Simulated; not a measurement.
## Single-point calculation of InBH$_{3}$F

System: InBH$_{3}$F.
Method: RKS PBE-D4/def2-TZVPP.

The geometry comes from this level: PBE0-D4/def2-TZVP.

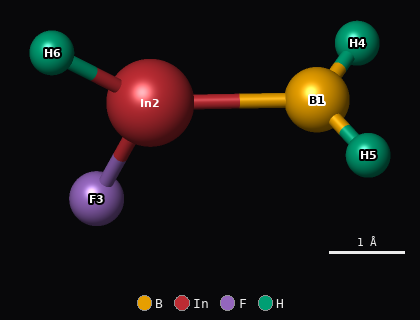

Fig. 1: The structure as given in the input (ball-and-stick view, seen at a tilt; atoms are numbered from 1 in the order of the input). Sticks mark near contacts. Bond lengths as drawn: B–H 1.19 Å, B–In 2.24 Å, F–In 1.97 Å and H–In 1.71 Å.

Input file
```yaml
crystal:
  periodic: [false, false, false]
  atoms:
    - {symbol: B, position_ang: [-0.909463, 0.258783, -0.826790]}
    - {symbol: In, position_ang: [0.678305, 0.036909, 0.736373]}
    - {symbol: F, position_ang: [1.442923, -1.777428, 0.600068]}
    - {symbol: H, position_ang: [-2.044917, -0.031523, -0.596887]}
    - {symbol: H, position_ang: [-0.644825, 0.656964, -1.921234]}
    - {symbol: H, position_ang: [1.477978, 0.856293, 2.008470]}
basis:
  gaussian: {orbitals: def2-TZVPP}
hamiltonian: {xc: pbe, dispersion: d4}
```

Run on 2 threads of Arm Neoverse V2, 95 GiB of memory available, shared host.

Launched with:
```bash
dft run in.yaml --threads 2 --pin off --events-out ev --progress --plain --max-ram 4352MiB
```

What the program printed
```
Functional definition: PBE
  name "PBE"
  cite "Perdew, Burke & Ernzerhof, Phys. Rev. Lett. 77, 3865 (1996) doi:10.1103/PhysRevLett.77.3865"
  parent pbe
  parameter kappa = 0.804
  parameter beta = 0.06672455060314922
  exchange = pbe_x(kappa = kappa, mu = beta*pi^2/3)
  correlation = pbe_c(beta = beta)
890 factors; their error is unknown
mean field evaluation 1: about -8607.2512 eV, gradient 5.3e1 eV
mean field evaluation 2: about -8486.9471 eV, gradient 2.4e2 eV
mean field evaluation 4: about -8611.9024 eV, gradient 2.0e1 eV
mean field evaluation 8: about -8612.7965 eV, gradient 8.4e-2 eV
mean field evaluation 16: about -8612.7892 eV, gradient 2.1e-5 eV
mean field -8612.78922791 eV, -316.5141661674 hartree, gradient 2.1e-5 eV, S^2 0.000000; 0 other end points of the search recorded, 0 dependent functions left out
reference -8612.78928781 eV, -316.5141683688 hartree; 19, 19 occupied and 135, 135 virtual orbitals, 890 factors
Total energy: -8612.86854667 eV, -316.5170810781 hartree
```

Summary

- outcome: converged
- total energy: −8612.8685 eV
- mean-field energy: −8612.7893 eV
- dispersion energy: −0.0793 eV
- SCF solution under orbital rotations: stable
- wall time: 1.4 s (CPU time 2.6 s)
- peak memory: 0.15 GiB
